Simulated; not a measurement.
# SnO2 (P4_2/mnm): the host for defect calculations, part 2 of 2

Before any defect goes in: SnO2 (P4_2/mnm) at rest, and how it screens a charge.

Plane-wave PAW DFT, PBEsol; relaxation of the host's cell and atoms; PAW set soft_1 (the session's first sound run).

So far. Step 3 (Dielectric tensors of the host): The principal values of the electronic dielectric tensor are 4.60, 4.60 and 4.91. The principal values of the static dielectric tensor are 10.42, 13.48 and 13.48.

## (4) Defect free supercell relaxed in its symmetry

This step: plane-wave PAW DFT, PBEsol; relaxation of the defect-free supercell in its symmetry; PAW set soft_1.

System of this step: SnO2 (P4_2/mnm). The cell holds 96 atoms: 32 Sn and 64 O. Cell: a = 11.498 Å, b = 11.498 Å, c = 13.485 Å, α = 54.1°, β = 54.1°, γ = 71.8°.

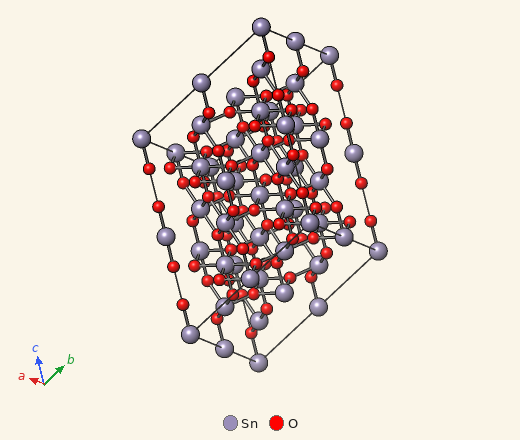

The cell of this step (tin purple, oxygen red). Some periodic images of atoms are drawn too.

pristine.symmetric/input.yaml reads:

```yaml
crystal:
  lattice:
    - [0.0, 9.5356236445, 6.4238053132]
    - [9.5356236445, 0.0, 6.4238053132]
    - [9.5356236445, 9.5356236445, 0.0]
  atoms:
    - { symbol: Sn, position: [0.125, 0.125, 0.125] }
    - { symbol: Sn, position: [0.375, 0.375, 0.375] }
    - { symbol: Sn, position: [0.0, 0.0, 0.0] }
    - { symbol: Sn, position: [0.25, 0.25, 0.25] }
    - { symbol: O, position: [0.0281360785, 0.2218639215, 0.375] }
    - { symbol: O, position: [0.2781360785, 0.4718639215, 0.125] }
    - { symbol: O, position: [0.2218639215, 0.0281360785, 0.375] }
    - { symbol: O, position: [0.4718639215, 0.2781360785, 0.125] }
    - { symbol: O, position: [0.0, 0.0, 0.1531360785] }
    - { symbol: O, position: [0.25, 0.25, 0.4031360785] }
    - { symbol: O, position: [0.0, 0.0, 0.3468639215] }
    - { symbol: O, position: [0.25, 0.25, 0.0968639215] }
    - { symbol: Sn, position: [0.125, 0.125, 0.625] }
    - { symbol: Sn, position: [0.375, 0.375, 0.875] }
    - { symbol: Sn, position: [0.0, 0.0, 0.5] }
    - { symbol: Sn, position: [0.25, 0.25, 0.75] }
    - { symbol: O, position: [0.0281360785, 0.2218639215, 0.875] }
    - { symbol: O, position: [0.2781360785, 0.4718639215, 0.625] }
    - { symbol: O, position: [0.2218639215, 0.0281360785, 0.875] }
    - { symbol: O, position: [0.4718639215, 0.2781360785, 0.625] }
    - { symbol: O, position: [0.0, 0.0, 0.6531360785] }
    - { symbol: O, position: [0.25, 0.25, 0.9031360785] }
    - { symbol: O, position: [0.0, 0.0, 0.8468639215] }
    - { symbol: O, position: [0.25, 0.25, 0.5968639215] }
    - { symbol: Sn, position: [0.125, 0.625, 0.125] }
    - { symbol: Sn, position: [0.375, 0.875, 0.375] }
    - { symbol: Sn, position: [0.0, 0.5, 0.0] }
    - { symbol: Sn, position: [0.25, 0.75, 0.25] }
    - { symbol: O, position: [0.0281360785, 0.7218639215, 0.375] }
    - { symbol: O, position: [0.2781360785, 0.9718639215, 0.125] }
[... 60 atom lines left out ...]
    - { symbol: O, position: [0.7218639215, 0.5281360785, 0.875] }
    - { symbol: O, position: [0.9718639215, 0.7781360785, 0.625] }
    - { symbol: O, position: [0.5, 0.5, 0.6531360785] }
    - { symbol: O, position: [0.75, 0.75, 0.9031360785] }
    - { symbol: O, position: [0.5, 0.5, 0.8468639215] }
    - { symbol: O, position: [0.75, 0.75, 0.5968639215] }
basis:
  ecutwfc: 420
  xc_grid: 2
hamiltonian:
  xc: pbesol
  pseudopotentials: { kind: paw, paw: { folder: soft_1 }, xc_functional: pbe }
kpoints:
  mp_grid: { grid: [1, 1, 1] }
scf:
  occupations: { method: fermi_dirac, width: 0.01 }
  max_iter: 100
  lower_state_search: "off"
output:
  forces: true
relax:
  f_tol: 0.015
  max_steps: 60
  escape_saddle: false
checkpoint:
  write: "../pristine.symmetric.run"
  compress: false
  write_wavefunctions: false
  write_every: 100000
```

Command:

```console
> dft run input.yaml --threads 32 --pin off --max-ram 84787MiB --backend cuda --events-out ev --progress --plain --runs-dir out --max-vram 78GiB
```

Numbers of over 12 decimals in the logs are rounded to 6 here.

The log of the run:

```text
[...]
device memory: the entry about to start is reckoned to put 3.9 GiB on a device that reports 171.9 GiB free (of which the cap on the GPU budget leaves the run 78.0 GiB)
GPU FFT provider: cuFFT
GPU libraries: cuBLAS 13.8.1, cuFFT 12.4.0, cuSOLVER 12.3.2
GPU matrix products: emulated (plane waves: as basis.precision tells), large ones in fixed point in workspaces of 1.00 GiB
Crystal: 96 atoms, lattice volume = 1168.209 Å³
Basis set: ecut = 420 eV, 22821 PW (Γ), exchange–correlation on 160×160×192 points (8 copies of the dense FFT grid, shifted against one another)
Bands: 512, of which v1, the nominal top of the filled ones, is band 416 counted from 1 (415 counted from 0)
Symmetry: 256 space group operations
[...]
k-points: 1
[...]
GPU buffer pool allocated for 614400 grid points (all kernels)
GPU transforms: local potential and band sums: pruned to the plane-wave sphere, on 80×80×90
[...]
SCF iter   1: F=—  HF=-226299.847935 eV  |Δ(HF+E_count)|=         —  Δρ=6.96e-2  dr2=4.20e1  Hψ=1841
[...]
SCF iter   7: F=-226290.637195 eV  HF=-226290.637194 eV  |Δ(HF+E_count)|=   4.12e-6  Δρ=1.07e-5  dr2=1.67e-6  Hψ=1586
SCF 1 converged in 7 iterations: F = -226290.637195 eV  dr2 = 1.67e-6
[...]
relax step   1: F+E_penalty+E_count = -226290.63719468 eV  Δ(F+E_penalty+E_count) = +0.000e0 eV  max|allowed force component| = 4.111e-2 eV/Å  Δτ_max = 0.0000 Å  (7 SCF iters, dr2 threshold 5.63e-6 eV, accepted)
[...]
SCF iter   5: F=-226290.641685 eV  HF=-226290.641685 eV  |Δ(HF+E_count)|=   4.66e-8  Δρ=2.68e-6  dr2=7.99e-8  Hψ=1556
SCF 2 converged in 5 iterations: F = -226290.641685 eV  dr2 = 7.99e-8
relax step   2: F+E_penalty+E_count = -226290.64168478 eV  Δ(F+E_penalty+E_count) = -4.490e-3 eV  max|allowed force component| = 1.207e-2 eV/Å  Δτ_max = 0.0019 Å  (5 SCF iters, accepted)
SCF converged after 5 iterations
Free energy (F): -226290.641685 eV
[...]
Internal energy: -226290.641685 eV  (E = F + TS)
E sigma→0 (E₀):  -226290.641685 eV
Fermi energy:    9.606391 eV
[...]
--- Forces (eV/Å), atoms counted from 1 ---
  atom   1  Sn     0.00000000    -0.00000000    -0.00000000
  atom   2  Sn     0.00000000    -0.00000000    -0.00000000
  atom   3  Sn    -0.00000000     0.00000000    -0.00000000
  atom   4  Sn    -0.00000000    -0.00000000    -0.00000000
  atom   5  O     -0.01207071     0.01207071    -0.00000000
  atom   6  O     -0.01207071     0.01207071    -0.00000000
  [... 90 more lines of this table ...]
  max |Σ_I F_I| component: 6.42e-17 eV/Å
--- Relaxed structure (2 steps of the walk, 2 accepted, 0 SCFs on fresh bases) ---
  F+E_penalty+E_count = -226290.64168478 eV   max|allowed force component| = 1.207e-2 eV/Å
  atoms:
    - { symbol: Sn, position: [0.125000, 0.125000, 0.125000] }
    - { symbol: Sn, position: [0.375000, 0.375000, 0.375000] }
    - { symbol: Sn, position: [0, 0, 0] }
    - { symbol: Sn, position: [0.250000, 0.250000, 0.250000] }
    - { symbol: O, position: [0.028274, 0.221726, 0.375] }
    - { symbol: O, position: [0.278274, 0.471726, 0.125000] }
  [... 90 more lines of this table ...]
```

The job ended after 2.4 s (1 × NVIDIA GB200 with 32 threads of Arm Neoverse V2, shared host; peak memory 1.1 GiB).

Hardly anything moved in the relaxation; the energy changed by under 0.2 meV an atom.

## (5) Defect free supercell relaxed from displaced atoms

This step: plane-wave PAW DFT, PBEsol; relaxation of the defect-free supercell from random displacements, a test of the host's stability; PAW set soft_1.

pristine.rattled/input.yaml, as its differences from pristine.symmetric/input.yaml of step 4:

```diff
@@ -59,6 +59,6 @@
   f_tol: 0.015
-  max_steps: 60
-  escape_saddle: false
+  max_steps: 120
+  random_displacement: { amplitude: 0.06, seed: 2687 }
 checkpoint:
-  write: "../pristine.symmetric.run"
+  write: "../pristine.rattled.run"
   compress: false
```

The log of the run:

```text
[...]
Crystal: 96 atoms, lattice volume = 1168.209 Å³
Basis set: ecut = 420 eV, 22821 PW (Γ), exchange–correlation on 160×160×192 points (8 copies of the dense FFT grid, shifted against one another)
Bands: 512, of which v1, the nominal top of the filled ones, is band 416 counted from 1 (415 counted from 0)
Symmetry: 1 space group operations
k-points: 1
[...]
SCF iter   1: F=—  HF=-226296.704472 eV  |Δ(HF+E_count)|=         —  Δρ=7.00e-2  dr2=4.28e1  Hψ=1841
[...]
SCF iter   2: F=—  HF=-226289.222380 eV  |Δ(HF+E_count)|=    7.48e0  Δρ=3.58e-2  dr2=1.10e1  Hψ=1013
[...]
SCF iter   7: F=-226287.294920 eV  HF=-226287.294919 eV  |Δ(HF+E_count)|=   3.47e-6  Δρ=1.10e-5  dr2=1.88e-6  Hψ=1589
SCF 1 converged in 7 iterations: F = -226287.294920 eV  dr2 = 1.88e-6
[...]
relax step   1: F+E_penalty+E_count = -226287.29491969 eV  Δ(F+E_penalty+E_count) = +0.000e0 eV  max|allowed force component| = 3.202e0 eV/Å  Δτ_max = 0.0000 Å  (7 SCF iters, dr2 threshold 5.63e-6 eV, accepted)
[...]
relax step   2: F+E_penalty+E_count = -226290.20929061 eV  Δ(F+E_penalty+E_count) = -2.914e0 eV  max|allowed force component| = 8.814e-1 eV/Å  Δτ_max = 0.1029 Å  (7 SCF iters, dr2 threshold 1.00e-4 eV, accepted)
relax step   3: F+E_penalty+E_count = -226290.64129601 eV  Δ(F+E_penalty+E_count) = -4.320e-1 eV  max|allowed force component| = 2.060e-2 eV/Å  Δτ_max = 0.0636 Å  (6 SCF iters, dr2 threshold 4.86e-5 eV, accepted)
relax step   4: F+E_penalty+E_count = -226290.64131856 eV  Δ(F+E_penalty+E_count) = -2.254e-5 eV  max|allowed force component| = 2.061e-2 eV/Å  Δτ_max = 0.0000 Å  (5 SCF iters, accepted)
[...]
SCF iter   1: F=—  HF=-226290.639164 eV  |Δ(HF+E_count)|=         —  Δρ=5.98e-4  dr2=1.19e-3  Hψ=861
[...]
SCF iter   7: F=-226290.642099 eV  HF=-226290.642099 eV  |Δ(HF+E_count)|=  5.53e-10  Δρ=1.48e-6  dr2=2.25e-8  Hψ=1425
SCF 5 converged in 7 iterations: F = -226290.642099 eV  dr2 = 2.25e-8
[...]
relax step   5: F+E_penalty+E_count = -226290.64209901 eV  Δ(F+E_penalty+E_count) = -7.805e-4 eV  max|allowed force component| = 7.491e-4 eV/Å  Δτ_max = 0.0068 Å  (7 SCF iters, accepted)
SCF converged after 7 iterations
Free energy (F): -226290.642099 eV
[...]
Internal energy: -226290.642099 eV  (E = F + TS)
E sigma→0 (E₀):  -226290.642099 eV
Fermi energy:    9.607186 eV
[...]
--- Forces (eV/Å), atoms counted from 1 ---
  atom   1  Sn    -0.00023219    -0.00004608     0.00000585
  atom   2  Sn    -0.00007399     0.00017715    -0.00002722
  atom   3  Sn    -0.00036511    -0.00010677    -0.00024327
  atom   4  Sn     0.00018548     0.00024142     0.00003597
  atom   5  O     -0.00030705    -0.00042003     0.00015096
  atom   6  O     -0.00023720    -0.00033398    -0.00004085
  [... 90 more lines of this table ...]
  max |Σ_I F_I| component: 3.80e-5 eV/Å
--- Relaxed structure (5 steps of the walk, 5 accepted, 0 SCFs on fresh bases) ---
  F+E_penalty+E_count = -226290.64209901 eV   max|allowed force component| = 7.491e-4 eV/Å
  atoms:
    - { symbol: Sn, position: [0.124926, 0.124764, 0.125402] }
    - { symbol: Sn, position: [0.374933, 0.374767, 0.375389] }
    - { symbol: Sn, position: [-6.752123688274835e-5, -0.000232, 0.000395] }
    - { symbol: Sn, position: [0.249937, 0.249760, 0.250392] }
    - { symbol: O, position: [0.028268, 0.221430, 0.375446] }
    - { symbol: O, position: [0.278267, 0.471429, 0.125441] }
  [... 90 more lines of this table ...]
```

It took 4.2 s on 1 × NVIDIA GB200 with 32 threads; peak memory 1.1 GiB.

Step by step:

| step | energy less that of the first step (eV) | largest force component (eV/Å) |
| --- | --- | --- |
| 1 | 0.0000 | 3.2017 |
| 2 | -2.9144 | 0.8814 |
| 3 | -3.3464 | 0.0206 |
| 4 | -3.3464 | 0.0206 |
| 5 | -3.3472 | 0.0007 |

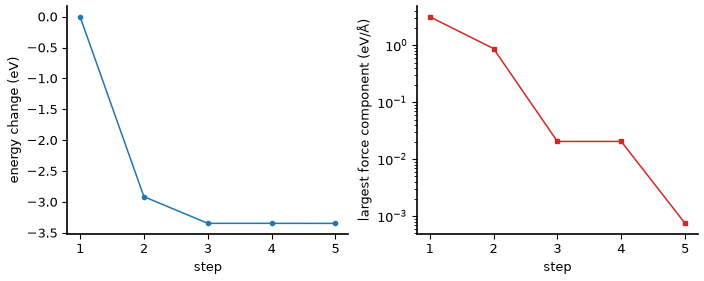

Energy and largest force along the relaxation.

The relaxation ends 35 meV an atom lower than the displaced start, with a largest force component of 7.5e-4 eV/Å.

## (6) Host on a dense mesh

This step: plane-wave PAW DFT, PBEsol; single point of the defect-free host, a test of the k-point sampling; PAW set soft_1.

System of this step: SnO2 (P4_2/mnm). The structure is tetragonal, space group P4_2/mnm (No. 136). The conventional cell has a = 4.768 Å, b = 4.768 Å, c = 3.212 Å, α = 90.00°, β = 90.00°, γ = 90.00°. Sn has 6 O at 2.07 Å nearest. O has 3 Sn at 2.07 Å nearest. Farther neighbours and most contacts between anions are not listed.

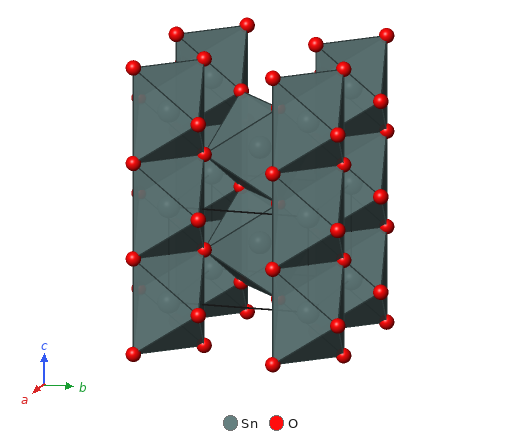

The cell of this step (tin teal, oxygen red). 1×1×2 cells are drawn. Some periodic images of atoms are drawn too.

dense/input.yaml reads:

```yaml
crystal:
  lattice:
    - [4.7678118222, 0.0, 0.0]
    - [0.0, 4.7678118222, 0.0]
    - [0.0, 0.0, 3.2119026566]
  atoms:
    - { symbol: Sn, position: [0.5, 0.5, 0.5] }
    - { symbol: Sn, position: [0.0, 0.0, 0.0] }
    - { symbol: O, position: [0.193727843, 0.806272157, 0.5] }
    - { symbol: O, position: [0.806272157, 0.193727843, 0.5] }
    - { symbol: O, position: [0.306272157, 0.306272157, 0.0] }
    - { symbol: O, position: [0.693727843, 0.693727843, 0.0] }
basis:
  ecutwfc: 420
  xc_grid: 2
hamiltonian:
  xc: pbesol
  pseudopotentials: { kind: paw, paw: { folder: soft_1 }, xc_functional: pbe }
kpoints:
  mp_grid: { grid: [6, 6, 9] }
scf:
  occupations: { method: fermi_dirac, width: 0.01 }
  max_iter: 100
  lower_state_search: "off"
checkpoint:
  write: "../dense.run"
  compress: false
  write_wavefunctions: false
  write_every: 100000
```

The log of the run:

```text
[...]
GPU FFT provider: cuFFT
GPU libraries: cuBLAS 13.8.1, cuFFT 12.4.0, cuSOLVER 12.3.2
[...]
Crystal: 6 atoms, lattice volume = 73.013 Å³
Basis set: ecut = 420 eV, 1435 PW (Γ), exchange–correlation on 64×64×48 points (8 copies of the dense FFT grid, shifted against one another)
Bands: 32, of which v1, the nominal top of the filled ones, is band 26 counted from 1 (25 counted from 0)
Symmetry: 16 space group operations
[...]
k-points: 50 of 324
[...]
GPU buffer pool allocated for 24576 grid points (all kernels)
[...]
SCF iter   1: F=—  HF=-14143.798690 eV  |Δ(HF+E_count)|=         —  Δρ=6.91e-2  dr2=2.56e0  Hψ=7090
[...]
SCF iter   7: F=-14143.237447 eV  HF=-14143.237447 eV  |Δ(HF+E_count)|=   1.52e-7  Δρ=6.85e-6  dr2=2.84e-8  Hψ=3964
SCF 1 converged in 7 iterations: F = -14143.237447 eV  dr2 = 2.84e-8
[...]
SCF converged after 7 iterations
Free energy (F): -14143.237447 eV
[...]
Internal energy: -14143.237447 eV  (E = F + TS)
E sigma→0 (E₀):  -14143.237447 eV
Fermi energy:    9.593027 eV
[...]
```

Wall time 1 s (1 × NVIDIA GB200 with 32 threads); peak memory 0.98 GiB; 2.5 s of CPU time.

## (7) Defect free supercell at the zone centre

System of this step: SnO2 (P4_2/mnm). The cell holds 96 atoms: 32 Sn and 64 O. Cell: a = 11.498 Å, b = 11.498 Å, c = 13.485 Å, α = 54.1°, β = 54.1°, γ = 71.8°.

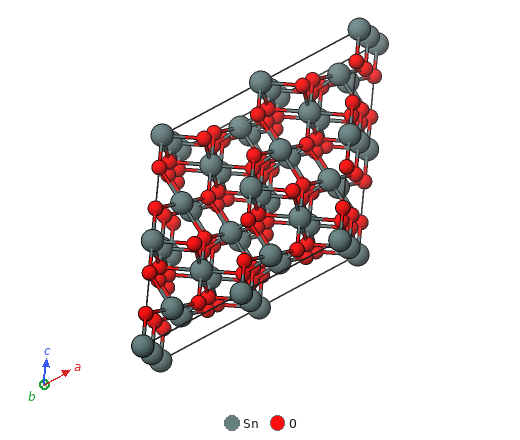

The cell of this step (tin teal, oxygen red). Some periodic images of atoms are drawn too.

pristine.sampling_gamma/input.yaml, as its differences from pristine.rattled/input.yaml of step 5:

```diff
@@ -55,10 +55,4 @@
   lower_state_search: "off"
-output:
-  forces: true
-relax:
-  f_tol: 0.015
-  max_steps: 120
-  random_displacement: { amplitude: 0.06, seed: 2687 }
 checkpoint:
-  write: "../pristine.rattled.run"
+  write: "../pristine.sampling_gamma.run"
   compress: false
```

The log of the run:

```text
[...]
GPU FFT provider: cuFFT
GPU libraries: cuBLAS 13.8.1, cuFFT 12.4.0, cuSOLVER 12.3.2
[...]
Crystal: 96 atoms, lattice volume = 1168.209 Å³
Basis set: ecut = 420 eV, 22821 PW (Γ), exchange–correlation on 160×160×192 points (8 copies of the dense FFT grid, shifted against one another)
Bands: 512, of which v1, the nominal top of the filled ones, is band 416 counted from 1 (415 counted from 0)
Symmetry: 256 space group operations
[...]
k-points: 1
[...]
GPU buffer pool allocated for 614400 grid points (all kernels)
[...]
SCF iter   1: F=—  HF=-226299.847919 eV  |Δ(HF+E_count)|=         —  Δρ=6.96e-2  dr2=4.20e1  Hψ=1841
[...]
SCF iter   8: F=-226290.637195 eV  HF=-226290.637195 eV  |Δ(HF+E_count)|=   8.86e-7  Δρ=2.07e-6  dr2=4.16e-8  Hψ=1195
SCF 1 converged in 8 iterations: F = -226290.637195 eV  dr2 = 4.16e-8
[...]
SCF converged after 8 iterations
Free energy (F): -226290.637195 eV
[...]
Internal energy: -226290.637195 eV  (E = F + TS)
E sigma→0 (E₀):  -226290.637195 eV
Fermi energy:    9.604492 eV
[...]
```

Run time: 1.3 s. Hardware: 1 × NVIDIA GB200 with 32 threads; peak memory 1.2 GiB.

## (8) Defect free supercell at the quarter point

The supercell is run at one point off the zone centre, to see how far that sampling misses the dense mesh.

pristine.sampling_quarter/input.yaml, as its differences from pristine.sampling_gamma/input.yaml of step 7:

```diff
@@ -50,3 +50,3 @@
 kpoints:
-  mp_grid: { grid: [1, 1, 1] }
+  mp_grid: { grid: [1, 1, 1], shift: [0.25, 0.25, 0.25] }
 scf:
@@ -56,3 +56,3 @@
 checkpoint:
-  write: "../pristine.sampling_gamma.run"
+  write: "../pristine.sampling_quarter.run"
   compress: false
```

The log of the run:

```text
[...]
GPU FFT provider: cuFFT
GPU libraries: cuBLAS 13.8.1, cuFFT 12.4.0, cuSOLVER 12.3.2
[...]
Crystal: 96 atoms, lattice volume = 1168.209 Å³
Basis set: ecut = 420 eV, 22821 PW (Γ), exchange–correlation on 160×160×192 points (8 copies of the dense FFT grid, shifted against one another)
Bands: 512, of which v1, the nominal top of the filled ones, is band 416 counted from 1 (415 counted from 0)
Symmetry: 64 space group operations
k-points: 1
[...]
GPU buffer pool allocated for 614400 grid points (all kernels)
[...]
SCF iter   1: F=—  HF=-226300.407573 eV  |Δ(HF+E_count)|=         —  Δρ=6.93e-2  dr2=4.13e1  Hψ=1848
[...]
SCF iter   8: F=-226291.351340 eV  HF=-226291.351340 eV  |Δ(HF+E_count)|=   2.63e-8  Δρ=2.05e-6  dr2=4.11e-8  Hψ=1313
SCF 1 converged in 8 iterations: F = -226291.351340 eV  dr2 = 4.11e-8
[...]
SCF converged after 8 iterations
Free energy (F): -226291.351340 eV
[...]
Internal energy: -226291.351340 eV  (E = F + TS)
E sigma→0 (E₀):  -226291.351340 eV
Fermi energy:    9.817058 eV
[...]
```

It took 1.6 s on 1 × NVIDIA GB200 with 32 threads; peak memory 1.3 GiB.

## (9) Outcome

| Item | Value |
| --- | --- |
| primitive cell vectors, lengths | 4.768, 4.768, 3.212 Å |
| electronic dielectric constant | principal values (4.60, 4.60, 4.91) |
| static dielectric constant | principal values (10.42, 13.48, 13.48) |
| gap on the k-mesh of the response run (PBEsol) | 0.92 eV |
| supercell relaxed in its symmetry less the displaced and relaxed one | 0.000 eV |
| energy an atom at the zone centre alone less that on the dense mesh | 0.012 eV |
| energy an atom at one point at (¼, ¼, ¼) less that on the dense mesh | 0.005 eV |

Step 5: The energy fell by 3.347 eV from the randomly displaced start; the atoms end within 0.005 Å of the sites as typed, once the mean shift is taken out. The displaced cell ends within 0.01 eV of the symmetric one relaxed in its symmetry, so no lower structure shows in this supercell. The k-mesh can miss the band edges, so this gap is an upper bound at this level. All at zero temperature.

[Logs are printed without paths, hosts, clocks, repeated set-up lines and the standing remarks that a program may print on its own settings, such as how far it seeks lower states.]

[Hosts, paths, dates, database ids (printed as entryN), source tags and the programs' standing remarks are cut or masked in the printed files.]

[Runs of the host that timed out are not shown.]

[For some hosts the program warned that the k-mesh of the response run may be too coarse for force constants and the static dielectric constant; such warnings are not always shown.]

[The program warned that the k-mesh of a response run behind this text may be too coarse: force constants, and the static dielectric constant and all else formed from them, are not shown converged.]
